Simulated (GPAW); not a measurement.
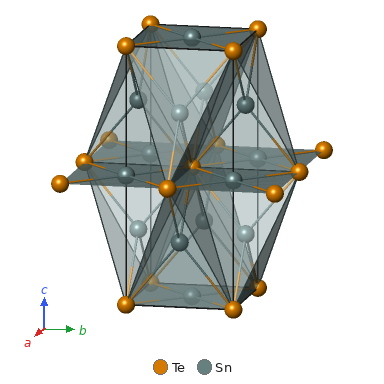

System: Sn₃Te, space group I4/mmm (No. 139). The picture shows the conventional cell.

The given structure:
```yaml
crystal:
  lattice:
    - [-2.30090, 2.30090, 5.51649]
    - [2.30090, -2.30090, 5.51649]
    - [2.30090, 2.30090, -5.51649]
  atoms:
    - { symbol: Te, position: [0.00000, 0.00000, 0.00000] }
    - { symbol: Sn, position: [0.50000, 0.50000, 0.00000] }
    - { symbol: Sn, position: [0.25000, 0.75000, 0.50000] }
    - { symbol: Sn, position: [0.75000, 0.25000, 0.50000] }
```

Calculation (GPAW 26.7.0): PAW DFT in plane waves, on a grid or in atomic orbitals, no spin polarisation; energies at scaled volumes of the given cell, shape and fractions fixed, counted from the fit's minimum, third-order Birch-Murnaghan fit. Level: PBE.

```csv
setting,value
k mesh,6×6×6
occupations,Fermi–Dirac
smearing width,0.05 eV
potentials,GPAW PAW data sets (gpaw data 1.2.1)
wave cutoff,600 eV
program settings,basis pw
```

What does the calculation give for the energy and pressure against volume? The volume takes the values 27.45, 28.04, 28.62, 29.21, 29.79, 30.37, 30.96 Å³/atom.

A third-order Birch–Murnaghan fit gives V0 = 28.99 Å³/atom, B0 = 44 GPa and B′ = 4.7. The energy is 12.39 meV/atom at volume 27.45 Å³/atom and 16.20 meV/atom at 30.96 Å³/atom; the lowest computed point is at volume 29.21 Å³/atom (0.22 meV/atom). The pressure falls from 2.70 GPa at volume 27.45 Å³/atom to −2.50 GPa at 30.96 Å³/atom, and changes sign near 28.98 Å³/atom.

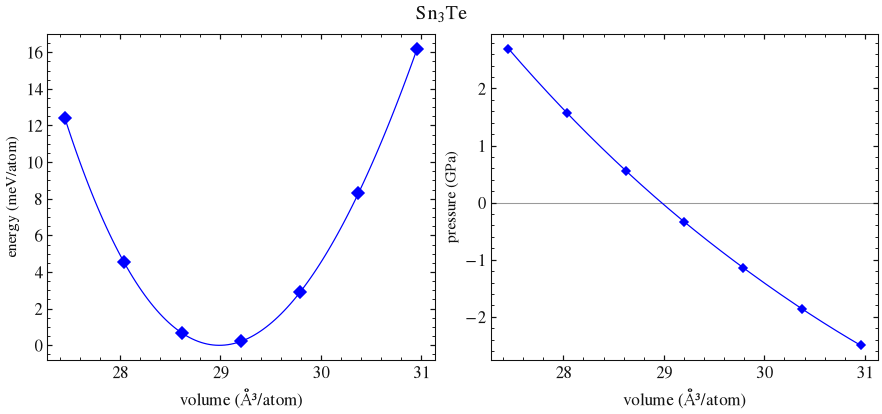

Keep in mind: shape and atomic fractions are frozen while scaling, which makes layered, chain and framework solids too stiff.

Cost: the PBE equation of state behind this (4 atoms in its input) took 7.5 min of wall time on one thread of Intel Xeon 6975P-C (Granite Rapids). The host was shared, so the time is rough.
